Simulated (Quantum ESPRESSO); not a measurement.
# BP (F-43m): phonons against volume

Aim: how the vibrations of BP shift with volume, and the expansion that follows.

Experimental results on record:
- volume expansion coefficient 9.6 1e-6/K near room temperature (given in “Thermal expansion coefficients of high thermal conducting BAs and BP materials (three times its linear coefficient)”, 2019, arxiv:1906.04101)

Method: DFT PBE, scalar-relativistic, plane waves, GBRV ultrasoft pseudopotentials, in Quantum ESPRESSO 7.5.

### Step 1. The starting structure

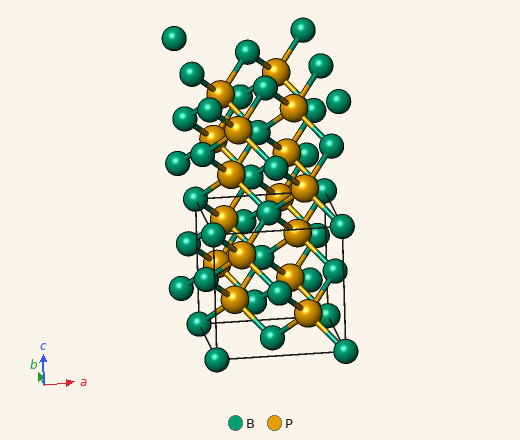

Start, viewed slightly off an axis; boron teal, phosphorus orange. 1×2×2 cells are drawn. This picture shows the conventional cell, with its axes. Bonds to atoms that aren't drawn are left out. Some periodic images of atoms are drawn too.

### Step 2. A first coarse run

A cheap single point shows whether the cell is a metal or an insulator and how far it is from rest; that sets the k-mesh and the occupations of what follows.

Input file probe.in:

```
 &control
    calculation='scf',
    prefix='x',
    outdir='./tmp',
    pseudo_dir='./pseudo',
    tprnfor=.true.,
    tstress=.true.,
    verbosity='high',
 /
 &system
    ibrav=0,
    nat=2,
    ntyp=2,
    ecutwfc=40.0,
    ecutrho=240.0,
    occupations='smearing',
    smearing='gaussian',
    degauss=0.01,
 /
 &electrons
    conv_thr=1.0d-07,
    mixing_beta=0.7,
    electron_maxstep=100,
 /
ATOMIC_SPECIES
 B      10.8100  B.upf
 P      30.9738  P.upf
CELL_PARAMETERS angstrom
     0.000000000    2.269000000    2.269000000
     2.269000000    0.000000000    2.269000000
     2.269000000    2.269000000    0.000000000
ATOMIC_POSITIONS crystal
 B      0.000000000   0.000000000   0.000000000
 P      0.250000000   0.250000000   0.250000000
K_POINTS automatic
 6 6 6 0 0 0
```

On the command line:

```
$ OMP_NUM_THREADS=1 mpirun -n 8 pw.x -nk 8 -in probe.in > probe.out
```

The log of the run:

```text
Program PWSCF v.7.5

     This program is part of the open-source Quantum ESPRESSO suite
     for quantum simulation of materials; please cite
         "P. Giannozzi et al., J. Phys.:Condens. Matter 21 395502 (2009);
         "P. Giannozzi et al., J. Phys.:Condens. Matter 29 465901 (2017);
         "P. Giannozzi et al., J. Chem. Phys. 152 154105 (2020);
     in publications or presentations arising from this work. More details at

     Message from routine setup:
     using ibrav=0 with symmetry is DISCOURAGED, use correct ibrav instead

     G-vector sticks info
     --------------------
     sticks:   dense  smooth     PW     G-vecs:    dense   smooth      PW
     Sum         595     409    127                 9841     5329     965

     Using Slab Decomposition

     bravais-lattice index     =            0
     lattice parameter (alat)  =       6.0638  a.u.
     unit-cell volume          =     157.6631 (a.u.)^3
     number of atoms/cell      =            2
     number of atomic types    =            2
     number of electrons       =         8.00
     number of Kohn-Sham states=            8
     kinetic-energy cutoff     =      40.0000  Ry
     charge density cutoff     =     240.0000  Ry
     scf convergence threshold =      1.0E-07
     mixing beta               =       0.7000
     number of iterations used =            8  plain     mixing
     Exchange-correlation=  SLA  PW   PBX  PBC
                           (   1   4   3   4   0   0   0)

     celldm(1)=   6.063849  celldm(2)=   0.000000  celldm(3)=   0.000000
     celldm(4)=   0.000000  celldm(5)=   0.000000  celldm(6)=   0.000000

     crystal axes: (cart. coord. in units of alat)
               a(1) = (   0.000000   0.707107   0.707107 )
               a(2) = (   0.707107   0.000000   0.707107 )
               a(3) = (   0.707107   0.707107   0.000000 )

     reciprocal axes: (cart. coord. in units 2 pi/alat)
               b(1) = ( -0.707107  0.707107  0.707107 )
               b(2) = (  0.707107 -0.707107  0.707107 )
               b(3) = (  0.707107  0.707107 -0.707107 )

     PseudoPot. # 1 for B  read from file:
     ./pseudo/B.upf
     Pseudo is Ultrasoft + core correction, Zval =  3.0
     Using radial grid of  781 points,  4 beta functions with:
                l(1) =   0
                l(2) =   0
                l(3) =   1
                l(4) =   1
     Q(r) pseudized with  8 coefficients,  rinner =    1.100   1.100   1.100

     PseudoPot. # 2 for P  read from file:
     ./pseudo/P.upf
     Pseudo is Ultrasoft + core correction, Zval =  5.0
     Using radial grid of  903 points,  6 beta functions with:
                l(1) =   0
                l(2) =   0
                l(3) =   1
                l(4) =   1
                l(5) =   2
                l(6) =   2
     Q(r) pseudized with  8 coefficients,  rinner =    1.300   1.300   1.300
                                                       1.300   1.300

     atomic species   valence    mass     pseudopotential
     B                 3.00    10.81000     B ( 1.00)
     P                 5.00    30.97380     P ( 1.00)

     24 Sym. Ops. (no inversion) found

                                    s                        frac. trans.

      isym =  1     identity

 cryst.   s( 1) = (     1          0          0      )
                  (     0          1          0      )
                  (     0          0          1      )

 cart.    s( 1) = (  1.0000000 -0.0000000  0.0000000 )
                  ( -0.0000000  1.0000000  0.0000000 )
                  ( -0.0000000  0.0000000  1.0000000 )

      isym =  2     180 deg rotation - cart. axis [0,0,1]

 cryst.   s( 2) = (     0          1         -1      )
                  (     1          0         -1      )
                  (     0          0         -1      )

 cart.    s( 2) = ( -1.0000000  0.0000000  0.0000000 )
                  (  0.0000000 -1.0000000  0.0000000 )
                  (  0.0000000 -0.0000000  1.0000000 )

      isym =  3     180 deg rotation - cart. axis [0,1,0]

 cryst.   s( 3) = (     0         -1          1      )
                  (     0         -1          0      )
                  (     1         -1          0      )

 cart.    s( 3) = ( -1.0000000 -0.0000000 -0.0000000 )
                  (  0.0000000  1.0000000 -0.0000000 )
                  (  0.0000000  0.0000000 -1.0000000 )

      isym =  4     180 deg rotation - cart. axis [1,0,0]

 cryst.   s( 4) = (    -1          0          0      )
                  (    -1          0          1      )
                  (    -1          1          0      )

 cart.    s( 4) = (  1.0000000  0.0000000 -0.0000000 )
                  ( -0.0000000 -1.0000000 -0.0000000 )
                  ( -0.0000000 -0.0000000 -1.0000000 )

      isym =  5     120 deg rotation - cart. axis [-1,-1,-1]

 cryst.   s( 5) = (     0          0          1      )
[...]
cart.    s( 5) = (  0.0000000  1.0000000 -0.0000000 )
[...]
isym =  6     120 deg rotation - cart. axis [-1,1,1]

 cryst.   s( 6) = (     1         -1          0      )
[...]
cart.    s( 6) = ( -0.0000000 -1.0000000 -0.0000000 )
[...]
isym =  7     120 deg rotation - cart. axis [1,1,-1]

 cryst.   s( 7) = (    -1          1          0      )
[...]
cart.    s( 7) = ( -0.0000000  1.0000000  0.0000000 )
[...]
isym =  8     120 deg rotation - cart. axis [1,-1,1]

 cryst.   s( 8) = (     0          0         -1      )
[...]
cart.    s( 8) = (  0.0000000 -1.0000000  0.0000000 )
[...]
isym =  9     120 deg rotation - cart. axis [1,1,1]

 cryst.   s( 9) = (     0          1          0      )
[...]
cart.    s( 9) = ( -0.0000000  0.0000000  1.0000000 )
[...]
isym = 10     120 deg rotation - cart. axis [-1,1,-1]

 cryst.   s(10) = (    -1          0          1      )
[...]
cart.    s(10) = (  0.0000000 -0.0000000  1.0000000 )
[...]
isym = 11     120 deg rotation - cart. axis [1,-1,-1]

 cryst.   s(11) = (     1          0         -1      )
[...]
cart.    s(11) = (  0.0000000  0.0000000 -1.0000000 )
[...]
isym = 12     120 deg rotation - cart. axis [-1,-1,1]

 cryst.   s(12) = (     0         -1          0      )
[...]
cart.    s(12) = ( -0.0000000 -0.0000000 -1.0000000 )
[...]
isym = 13     inv. 180 deg rotation - cart. axis [1,1,0]

[...]
occupation numbers
     1.0000   1.0000   1.0000   1.0000   0.0000   0.0000   0.0000   0.0000

          k = 0.1179 0.1179-0.1179 (   661 PWs)   bands (ev):

    -5.7357   6.3882   8.5566   8.5566  13.2447  13.5296  13.5296  17.8937

     occupation numbers
     1.0000   1.0000   1.0000   1.0000   0.0000   0.0000   0.0000   0.0000

          k = 0.2357 0.2357-0.2357 (   658 PWs)   bands (ev):

    -4.3191   2.4949   7.7537   7.7537  13.1235  14.0789  14.0789  19.3351

     occupation numbers
     1.0000   1.0000   1.0000   1.0000   0.0000   0.0000   0.0000   0.0000

          k =-0.3536-0.3536 0.3536 (   652 PWs)   bands (ev):

    -2.9103   0.1927   7.4643   7.4643  13.0071  13.9335  13.9335  19.3548

     occupation numbers
     1.0000   1.0000   1.0000   1.0000   0.0000   0.0000   0.0000   0.0000

          k = 0.2357 0.0000-0.0000 (   673 PWs)   bands (ev):

    -5.5687   7.2870   7.4908   7.4908  11.6680  15.0786  15.0786  16.1196

     occupation numbers
     1.0000   1.0000   1.0000   1.0000   0.0000   0.0000   0.0000   0.0000

          k = 0.3536 0.1179-0.1179 (   675 PWs)   bands (ev):

    -4.4456   3.9084   6.6938   6.6971  12.1691  15.4323  15.8413  16.1535

     occupation numbers
     1.0000   1.0000   1.0000   1.0000   0.0000   0.0000   0.0000   0.0000

          k =-0.2357-0.4714 0.4714 (   678 PWs)   bands (ev):

    -2.7582   0.8881   5.6418   6.6454  12.5177  15.5775  15.6664  18.1554

     occupation numbers
     1.0000   1.0000   1.0000   1.0000   0.0000   0.0000   0.0000   0.0000

          k =-0.1179-0.3536 0.3536 (   672 PWs)   bands (ev):

    -3.3078   1.7304   5.1940   7.3290  13.1719  15.0277  15.5188  19.0865

     occupation numbers
     1.0000   1.0000   1.0000   1.0000   0.0000   0.0000   0.0000   0.0000

          k = 0.0000-0.2357 0.2357 (   662 PWs)   bands (ev):

[...]
occupation numbers
[...]
k = 0.4714 0.0000-0.0000 (   680 PWs)   bands (ev):

[...]
occupation numbers
[...]
k =-0.1179-0.5893 0.5893 (   674 PWs)   bands (ev):

[...]
occupation numbers
[...]
k =-0.0000-0.4714 0.4714 (   680 PWs)   bands (ev):

[...]
occupation numbers
[...]
k =-0.7071 0.0000 0.0000 (   692 PWs)   bands (ev):

    -1.3826   0.6470   5.1079   5.1079  10.5653  10.8843  21.3053  21.3053

     occupation numbers
     1.0000   1.0000   1.0000   1.0000   0.0000   0.0000   0.0000   0.0000

          k =-0.2357-0.4714 0.7071 (   670 PWs)   bands (ev):

    -3.0969   2.7003   4.2196   5.9601  13.2291  14.7586  15.6923  18.7156

     occupation numbers
     1.0000   1.0000   1.0000   1.0000   0.0000   0.0000   0.0000   0.0000

          k =-0.1179-0.3536 0.5893 (   682 PWs)   bands (ev):

    -1.7956   1.1118   3.7247   5.2492  13.7315  14.9273  17.8204  18.3723

     occupation numbers
     1.0000   1.0000   1.0000   1.0000   0.0000   0.0000   0.0000   0.0000

          k =-0.7071 0.2357 0.0000 (   682 PWs)   bands (ev):

    -1.1837   1.0072   3.9241   4.0476  13.0558  13.6704  18.3291  18.9895

     occupation numbers
     1.0000   1.0000   1.0000   1.0000   0.0000   0.0000   0.0000   0.0000

     the Fermi energy is     9.9001 ev

!    total energy              =     -21.97220260 Ry
     estimated scf accuracy    <       0.00000001 Ry
     smearing contrib. (-TS)   =      -0.00000000 Ry
     internal energy E=F+TS    =     -21.97220260 Ry

     The total energy is F=E-TS. E is the sum of the following terms:
     one-electron contribution =       6.73553496 Ry
     hartree contribution      =       1.27048193 Ry
     xc contribution           =      -8.99497994 Ry
     ewald contribution        =     -20.98323955 Ry

     convergence has been achieved in   6 iterations

     Forces acting on atoms (cartesian axes, Ry/au):

     atom    1 type  1   force =     0.00000000    0.00000000    0.00000000
     atom    2 type  2   force =     0.00000000    0.00000000    0.00000000
     The non-local contrib.  to forces
     atom    1 type  1   force =     0.00000000    0.00000000    0.00000000
     atom    2 type  2   force =     0.00000000    0.00000000    0.00000000
     The ionic contribution  to forces
     atom    1 type  1   force =    -0.00000000    0.00000000    0.00000000
     atom    2 type  2   force =    -0.00000000    0.00000000   -0.00000000
     The local contribution  to forces
     atom    1 type  1   force =    -0.00000000   -0.00000000    0.00000000
     atom    2 type  2   force =     0.00000000    0.00000000    0.00000000
     The core correction contribution to forces
     atom    1 type  1   force =     0.00000000    0.00000000   -0.00000000
     atom    2 type  2   force =    -0.00000000   -0.00000000    0.00000000
     The Hubbard contrib.    to forces
     atom    1 type  1   force =     0.00000000    0.00000000    0.00000000
     atom    2 type  2   force =     0.00000000    0.00000000    0.00000000
     The SCF correction term to forces
     atom    1 type  1   force =    -0.00000000    0.00000000    0.00000000
     atom    2 type  2   force =     0.00000000   -0.00000000   -0.00000000

     Total force =     0.000000     Total SCF correction =     0.000000

     Computing stress (Cartesian axis) and pressure

          total   stress  (Ry/bohr**3)                   (kbar)     P=       10.53
   0.00007161  -0.00000000   0.00000000           10.53       -0.00        0.00
  -0.00000000   0.00007161   0.00000000           -0.00       10.53        0.00
   0.00000000   0.00000000   0.00007161            0.00        0.00       10.53

     kinetic stress (kbar)   5521.15     -0.00     -0.00
                               -0.00   5521.15     -0.00
                               -0.00     -0.00   5521.15

     local   stress (kbar)   -725.57     -0.00      0.00
                               -0.00   -725.57      0.00
                                0.00      0.00   -725.57

     nonloc. stress (kbar)   3245.85     -0.00     -0.00
                               -0.00   3245.85     -0.00
                               -0.00     -0.00   3245.85

     hartree stress (kbar)    395.13      0.00     -0.00
                                0.00    395.13     -0.00
                               -0.00     -0.00    395.13

     exc-cor stress (kbar)   1138.61     -0.00      0.00
                               -0.00   1138.61      0.00
                                0.00      0.00   1138.61

     corecor stress (kbar)  -3038.62      0.00      0.00
                                0.00  -3038.62     -0.00
                                0.00     -0.00  -3038.62

     ewald   stress (kbar)  -6526.03      0.00      0.00
                                0.00  -6526.03      0.00
                                0.00      0.00  -6526.03

     hubbard stress (kbar)      0.00      0.00      0.00
                                0.00      0.00      0.00
                                0.00      0.00      0.00

     DFT-D   stress (kbar)      0.00      0.00      0.00
[...]
XDM     stress (kbar)      0.00      0.00      0.00
[...]
dft-nl  stress (kbar)      0.00      0.00      0.00
                                0.00      0.00      0.00
                                0.00      0.00      0.00

     TS-vdW  stress (kbar)      0.00      0.00      0.00
                                0.00      0.00      0.00
                                0.00      0.00      0.00

     MDB     stress (kbar)      0.00      0.00      0.00
                                0.00      0.00      0.00
                                0.00      0.00      0.00

     3D-RISM stress (kbar)      0.00      0.00      0.00
                                0.00      0.00      0.00
                                0.00      0.00      0.00

     Writing all to output data dir ./tmp/x.save/ :
     XML data file, charge density, pseudopotentials, collected wavefunctions

   JOB DONE.
```

It took 1.2 s on 8 MPI ranks of Arm Neoverse V1, shared host.

A gap read on the k-mesh alone can miss the band edges.

This step gave:

- volume per atom: 11.68 Å³
- pressure: 1.053 GPa
- gap on the k-mesh: 1.345 eV

The start is under 1.1 GPa at this level and looks like an insulator or semiconductor on this mesh.

[end of part 1 of 8]

[Logs are printed without paths, hosts, clocks, repeated set-up lines and the standing remarks that a program may print on its own settings, such as how far it seeks lower states.]

[Hosts, paths, dates, database ids (printed as entryN), source tags and the programs' standing remarks are cut or masked in the printed files.]

[A step with changed settings may run another functional than the one named; its input shows which.]

[Of the runs on displaced cells, only some may be shown.]
